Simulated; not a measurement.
# Al3GaN4: a Ga vacancy, part 2 of 3

Aim: put a Ga vacancy into a supercell of Al3GaN4 (P-43m host), relax it, and see where its spin, its levels and any extra charge sit.

DFT PBE, scalar-relativistic, plane waves, PAW. The steps go on from the part before.

**4. The neutral defect**

The input, input.yaml:

```yaml
crystal:
  lattice:
    - [8.802877, 0.0, 0.0]
    - [0.0, 8.802877, 0.0]
    - [0.0, 0.0, 8.802877]
  atoms:
    - { symbol: Al, position: [0.2505687498, 0.24955107, -0.0024924427] }
    - { symbol: Al, position: [0.250506537, 0.249649989, 0.4996906186] }
    - { symbol: Al, position: [0.2502939396, 0.7500729372, 0.0027155176] }
    - { symbol: Al, position: [0.2505677499, 0.7496578131, 0.5008847595] }
    - { symbol: Al, position: [0.7509501575, 0.2494394481, 0.0030274168] }
    - { symbol: Al, position: [0.7506239242, 0.2496318479, 0.5008247674] }
    - { symbol: Al, position: [0.7512070226, 0.7501685968, -0.0023981153] }
    - { symbol: Al, position: [0.7506545556, 0.7497064169, 0.4997189308] }
    - { symbol: Al, position: [0.2503674438, -0.0029994203, 0.2498448667] }
    - { symbol: Al, position: [0.250139942, 0.0024230391, 0.7509394957] }
    - { symbol: Al, position: [0.2506437716, 0.4990960453, 0.2501927345] }
    - { symbol: Al, position: [0.2505606471, 0.5003060154, 0.7501985617] }
    - { symbol: Al, position: [0.7509235946, 0.0022092008, 0.2501616944] }
    - { symbol: Al, position: [0.750853766, -0.0029908887, 0.7503095746] }
    - { symbol: Al, position: [0.7508257622, 0.5003037951, 0.250134785] }
    - { symbol: Al, position: [0.7507282729, 0.499067101, 0.7503321354] }
    - { symbol: Al, position: [-0.0020014776, 0.2492638192, 0.2499442978] }
    - { symbol: Al, position: [0.00338682, 0.2495680583, 0.7504866666] }
    - { symbol: Al, position: [0.0034732657, 0.7500996348, 0.2498990437] }
    - { symbol: Al, position: [-0.001957421, 0.7500687005, 0.7506631698] }
    - { symbol: Al, position: [0.50007762, 0.2496029003, 0.2502303327] }
    - { symbol: Al, position: [0.5012576728, 0.2496868765, 0.7502391434] }
    - { symbol: Al, position: [0.5013855137, 0.7497835665, 0.2501266435] }
    - { symbol: Al, position: [0.4999958443, 0.7497518012, 0.750367258] }
    - { symbol: Ga, position: [0.0006363704, -0.0003270363, 0.5003252389] }
    - { symbol: Ga, position: [0.000802338, 0.4997210845, 0.0002629926] }
    - { symbol: Ga, position: [0.0004510515, 0.4996485126, 0.5002666364] }
    - { symbol: Ga, position: [0.5008626062, -0.0002199209, 0.0003401263] }
    - { symbol: Ga, position: [0.500219803, -0.0003734006, 0.5005533021] }
    - { symbol: Ga, position: [0.5007695854, 0.4997286464, 0.0002434937] }
    - { symbol: Ga, position: [0.5007211465, 0.4997055764, 0.5001957428] }
    - { symbol: "N", position: [0.3727906255, 0.3718093169, 0.1279091515] }
    - { symbol: "N", position: [0.3726736603, 0.3717860296, 0.6280965361] }
    - { symbol: "N", position: [0.3737135622, 0.8712089852, 0.1286426651] }
    - { symbol: "N", position: [0.3724023711, 0.8720192179, 0.6284276207] }
    - { symbol: "N", position: [0.8723319827, 0.372627888, 0.1286708229] }
    - { symbol: "N", position: [0.8729199676, 0.3716750462, 0.6282122986] }
    - { symbol: "N", position: [0.8639922015, 0.8629159362, 0.1372409293], spin: 0.44 }
    - { symbol: "N", position: [0.8723099003, 0.8713158856, 0.6271076623] }
    - { symbol: "N", position: [0.3725270429, 0.1273219247, 0.3722826921] }
    - { symbol: "N", position: [0.3738145335, 0.1281442075, 0.8718653908] }
    - { symbol: "N", position: [0.3728044164, 0.6276688408, 0.3722373188] }
    - { symbol: "N", position: [0.3726831784, 0.6275849425, 0.8725893572] }
    - { symbol: "N", position: [0.8722537034, 0.1281224507, 0.3732782262] }
    - { symbol: "N", position: [0.8636039276, 0.1367369727, 0.8631225123], spin: 0.44 }
    - { symbol: "N", position: [0.8729728066, 0.6277128594, 0.3722239061] }
    - { symbol: "N", position: [0.8722419375, 0.6266718368, 0.8718558373] }
    - { symbol: "N", position: [0.1282457277, 0.3716480558, 0.3722330723] }
    - { symbol: "N", position: [0.1291275334, 0.372812114, 0.8717664113] }
    - { symbol: "N", position: [0.1292492231, 0.8712656738, 0.3732726757] }
    - { symbol: "N", position: [0.1371245661, 0.8631278129, 0.8637027202], spin: 0.44 }
    - { symbol: "N", position: [0.6285983567, 0.3717770607, 0.372231876] }
    - { symbol: "N", position: [0.6285306335, 0.3717594173, 0.8726695446] }
    - { symbol: "N", position: [0.6283903105, 0.8721226567, 0.3725381977] }
    - { symbol: "N", position: [0.6277560469, 0.8712657265, 0.871764369] }
    - { symbol: "N", position: [0.1375137358, 0.1364991262, 0.1368832394], spin: 0.44 }
    - { symbol: "N", position: [0.1290737755, 0.1281363313, 0.6272719601] }
    - { symbol: "N", position: [0.1291469648, 0.6266373041, 0.128652078] }
    - { symbol: "N", position: [0.12819064, 0.6276370664, 0.6281678748] }
    - { symbol: "N", position: [0.6277053298, 0.1280293263, 0.1287246537] }
    - { symbol: "N", position: [0.6284073303, 0.1272633314, 0.6280770141] }
    - { symbol: "N", position: [0.6287265228, 0.6276923281, 0.1277539937] }
    - { symbol: "N", position: [0.6285050918, 0.6276200502, 0.6282632969] }
magnetization:
  spin_polarized: true
basis:
  ecutwfc: 420
  fft_grid_basis: typed
kpoints:
  mp_grid: { grid: [2, 2, 2] }
hamiltonian:
  xc: pbe
  pseudopotentials: { kind: paw }
scf:
  occupations: { method: gaussian, width: 0.05 }
output:
  forces: true
  stress: false
  eigenvalues: true
  bader: true
  write_density: true
  volumetric_format: npy
  populations: true
```

Run with:

```sh
dft run input.yaml --threads 8 --pin off --max-ram 16384MiB --backend cpu --events-out ev --progress --plain --runs-dir out
```

What it wrote, shortened:

```text
Warning: RAYON_NUM_THREADS=8 ignored (pool sized by the plan → 8); use --threads N
[...]
Pseudopotentials: kind: paw
Pseudopotential: Al, paw, valence charge 3, recommended cutoff 420 eV (normal), Al.paw
Pseudopotential: Ga, paw, valence charge 13, recommended cutoff 420 eV (normal), Ga.paw
Pseudopotential: N, paw, valence charge 5, recommended cutoff 420 eV (normal), N.paw
Functional definition: PBE
[...]
Crystal: 63 atoms, lattice volume = 682.141 Å³
[...]
    52      N     -2.1785     0.0021     0.0399
    53      N     -2.1795     0.0020     0.0395
    54      N     -2.2089     0.0019    -0.0013
    55      N     -1.8891     0.0013     0.6275
    56      N     -2.2090     0.0019    -0.0013
    57      N     -2.2086     0.0019    -0.0014
    58      N     -2.1792     0.0020     0.0394
    59      N     -2.2086     0.0019    -0.0013
    60      N     -2.1791     0.0021     0.0397
    61      N     -2.1786     0.0021     0.0397
    62      N     -2.1993     0.0020     0.0038
  estimated error of the sums over rays = 6.6e-4 e
```

Wall time 2.2 min (8 threads of Arm Neoverse V2, shared host); peak memory 6 GiB.

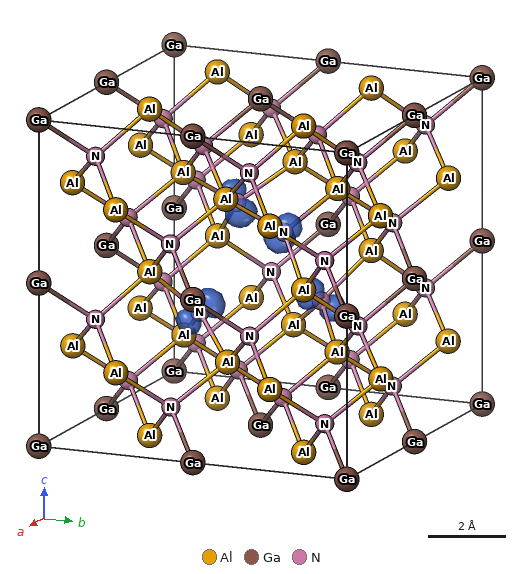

Spin density (up less down): blue surfaces at +0.3 (nothing reaches −0.3) e/Å³, in the supercell (defect at the centre) seen slightly off an axis.

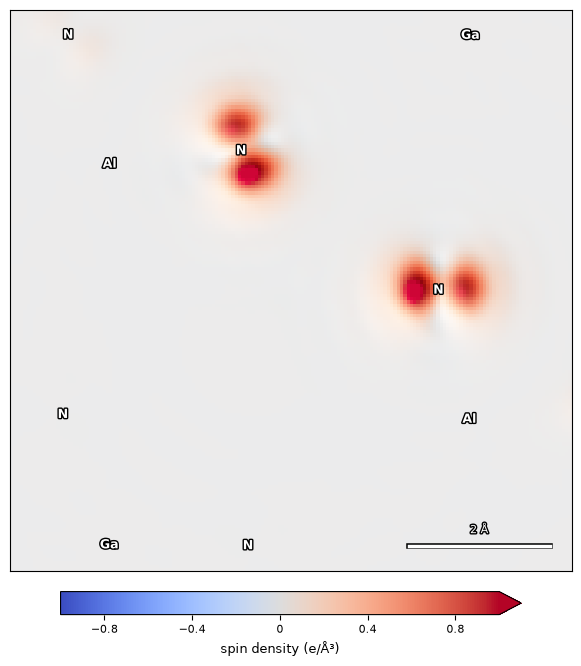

Second picture: a map on a plane through the defect site (centre) and two of its neighbours.

*How large is the moment, and where does it sit?*

The supercell carries 3.0 μB.
The unpaired spin is localised: about 85 % lies on the atoms within 3.2 Å of the site, which are 25 % of all atoms; mostly on four N atoms 2.1 Å from the site (85 % together).

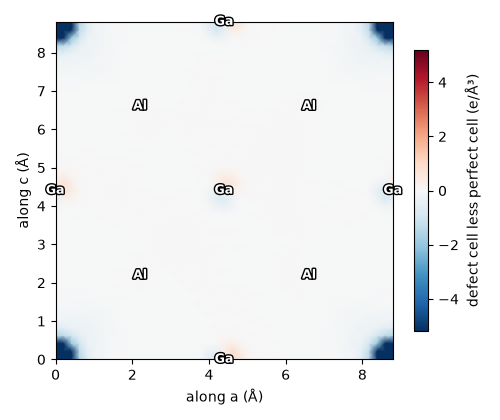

Density of the defect cell less that of the perfect one in a lattice plane of the grid's cell (edges 8.80 and 8.80 Å, at 0.002 of the third edge), which holds Al and Ga; moved atoms show as pairs of gain and loss.

**5. Energy-resolved densities of the defect cell**

input.yaml, as its differences from that of step 4:

```diff
@@ -37,19 +37,19 @@
     - { symbol: Ga, position: [0.5007211465, 0.4997055764, 0.5001957428] }
-    - { symbol: "N", position: [0.3727906255, 0.3718093169, 0.1279091515] }
+    - { symbol: "N", position: [0.3727906255, 0.3718093169, 0.1279091515], spin: 0.03 }
     - { symbol: "N", position: [0.3726736603, 0.3717860296, 0.6280965361] }
     - { symbol: "N", position: [0.3737135622, 0.8712089852, 0.1286426651] }
-    - { symbol: "N", position: [0.3724023711, 0.8720192179, 0.6284276207] }
+    - { symbol: "N", position: [0.3724023711, 0.8720192179, 0.6284276207], spin: 0.03 }
     - { symbol: "N", position: [0.8723319827, 0.372627888, 0.1286708229] }
-    - { symbol: "N", position: [0.8729199676, 0.3716750462, 0.6282122986] }
+    - { symbol: "N", position: [0.8729199676, 0.3716750462, 0.6282122986], spin: 0.03 }
     - { symbol: "N", position: [0.8639922015, 0.8629159362, 0.1372409293], spin: 0.44 }
     - { symbol: "N", position: [0.8723099003, 0.8713158856, 0.6271076623] }
-    - { symbol: "N", position: [0.3725270429, 0.1273219247, 0.3722826921] }
+    - { symbol: "N", position: [0.3725270429, 0.1273219247, 0.3722826921], spin: 0.03 }
     - { symbol: "N", position: [0.3738145335, 0.1281442075, 0.8718653908] }
     - { symbol: "N", position: [0.3728044164, 0.6276688408, 0.3722373188] }
-    - { symbol: "N", position: [0.3726831784, 0.6275849425, 0.8725893572] }
+    - { symbol: "N", position: [0.3726831784, 0.6275849425, 0.8725893572], spin: 0.03 }
     - { symbol: "N", position: [0.8722537034, 0.1281224507, 0.3732782262] }
     - { symbol: "N", position: [0.8636039276, 0.1367369727, 0.8631225123], spin: 0.44 }
-    - { symbol: "N", position: [0.8729728066, 0.6277128594, 0.3722239061] }
+    - { symbol: "N", position: [0.8729728066, 0.6277128594, 0.3722239061], spin: 0.03 }
     - { symbol: "N", position: [0.8722419375, 0.6266718368, 0.8718558373] }
-    - { symbol: "N", position: [0.1282457277, 0.3716480558, 0.3722330723] }
+    - { symbol: "N", position: [0.1282457277, 0.3716480558, 0.3722330723], spin: 0.03 }
     - { symbol: "N", position: [0.1291275334, 0.372812114, 0.8717664113] }
@@ -58,4 +58,4 @@
     - { symbol: "N", position: [0.6285983567, 0.3717770607, 0.372231876] }
-    - { symbol: "N", position: [0.6285306335, 0.3717594173, 0.8726695446] }
-    - { symbol: "N", position: [0.6283903105, 0.8721226567, 0.3725381977] }
+    - { symbol: "N", position: [0.6285306335, 0.3717594173, 0.8726695446], spin: 0.03 }
+    - { symbol: "N", position: [0.6283903105, 0.8721226567, 0.3725381977], spin: 0.03 }
     - { symbol: "N", position: [0.6277560469, 0.8712657265, 0.871764369] }
@@ -64,6 +64,6 @@
     - { symbol: "N", position: [0.1291469648, 0.6266373041, 0.128652078] }
-    - { symbol: "N", position: [0.12819064, 0.6276370664, 0.6281678748] }
+    - { symbol: "N", position: [0.12819064, 0.6276370664, 0.6281678748], spin: 0.03 }
     - { symbol: "N", position: [0.6277053298, 0.1280293263, 0.1287246537] }
-    - { symbol: "N", position: [0.6284073303, 0.1272633314, 0.6280770141] }
-    - { symbol: "N", position: [0.6287265228, 0.6276923281, 0.1277539937] }
+    - { symbol: "N", position: [0.6284073303, 0.1272633314, 0.6280770141], spin: 0.03 }
+    - { symbol: "N", position: [0.6287265228, 0.6276923281, 0.1277539937], spin: 0.03 }
     - { symbol: "N", position: [0.6285050918, 0.6276200502, 0.6282632969] }
@@ -81,2 +81,3 @@
   occupations: { method: gaussian, width: 0.05 }
+  n_extra_bands: 24
 output:
@@ -85,5 +86,20 @@
   eigenvalues: true
-  bader: true
-  write_density: true
+  bader: false
+  write_density: false
   volumetric_format: npy
   populations: true
+  band_densities:
+    - { e_range: [-0.92, -0.31] }
+    - { e_range: [0.31, 0.92] }
+    - { e_range: [0.29, 0.7] }
+  dos:
+    e_range: [-30, 8]
+    de: 0.02
+    method: { smearing: { sigma: 0.03, scheme: gaussian } }
+    projected: { site_lists: { Al: [Al], Ga: [Ga], "N": ["N"] } }
+checkpoint:
+  read: start.run
+  write: ck
+  compress: false
+  write_wavefunctions: false
+  write_every: 100000
```

Run with:

```sh
dft run input.yaml --threads 8 --pin off --max-ram 16384MiB --backend cpu --events-out ev --progress --plain --runs-dir out
```

What it wrote, shortened:

```text
Warning: the band count 186 (scf.n_extra_bands) hosts the net moment |M| = 2.1200 μB (N_el = 323) but caps the reachable moment at 2·n_bands − N_el = 49.0000 μB, below the 226 bands that the automatic rule leaves for it — a moment growing past the seed, or the majority channel's smearing [...]
Warning: checkpoint.read: spin seed differs: saved 7e0012192e47…, current 27130a0fae6f…; the loaded state replaces the seed-built initial guess (but the starting_ns of a DFT+U solve that opens without the state's occupation matrices), so the run may converge into the producing seed's [...]
Warning: RAYON_NUM_THREADS=8 ignored (pool sized by the plan → 8); use --threads N
[...]
    51      N      5.9406     0.0043
    52      N      5.9341     0.0414
    53      N      5.9343     0.0409
    54      N      5.9512     0.0004
    55      N      5.7902     0.6563
    56      N      5.9513     0.0004
    57      N      5.9511     0.0004
    58      N      5.9343     0.0408
    59      N      5.9511     0.0004
    60      N      5.9343     0.0412
    61      N      5.9340     0.0411
    62      N      5.9405     0.0043
  spilling = 0.005395 (of n_electrons = 323.000000)
--- Band densities, each state counted as filled ---
  window                                       electrons  max residual (eV)  cut levels
  e_range: [-0.92, -0.31]            7.250000 + 6.750000             3.0e-6           0
  e_range: [0.31, 0.92]              0.000000 + 3.000000             2.2e-5           0
  e_range: [0.29, 0.7]               0.000000 + 3.000000             2.2e-5           0
```

Wall time 31 s (8 threads of Arm Neoverse V2, shared host); peak memory 5.5 GiB.

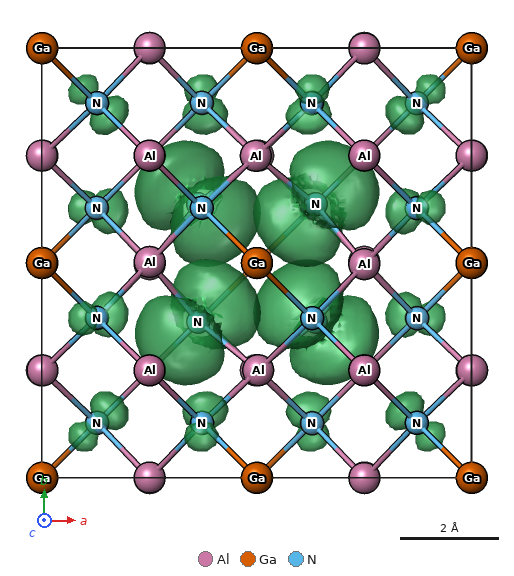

Density of the Kohn–Sham states between +0.29 and +0.70 eV from the Fermi level, scaled to one electron: green surface at 0.006 1/Å³, in the supercell (defect at the centre) seen along the c axis.

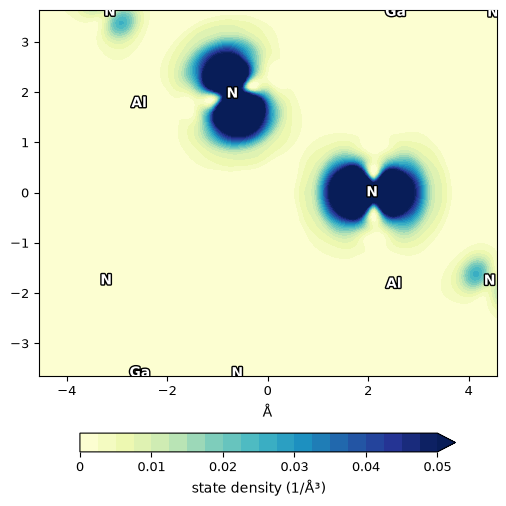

Second picture: a map on a plane through the defect site (centre) and two of its neighbours.

*Describe this state.*

The state is localised: about 75 % lies on the atoms within 3.2 Å of the site, which are 25 % of all atoms; mostly on four N atoms 2.1 Å from the site (75 % together).
Its character is N 2p (95 %).
The window holds 3 spin-orbitals, empty, all of one spin.
The perfect supercell's gap is 3.5 eV at this level.

[end of part 2 of 3]
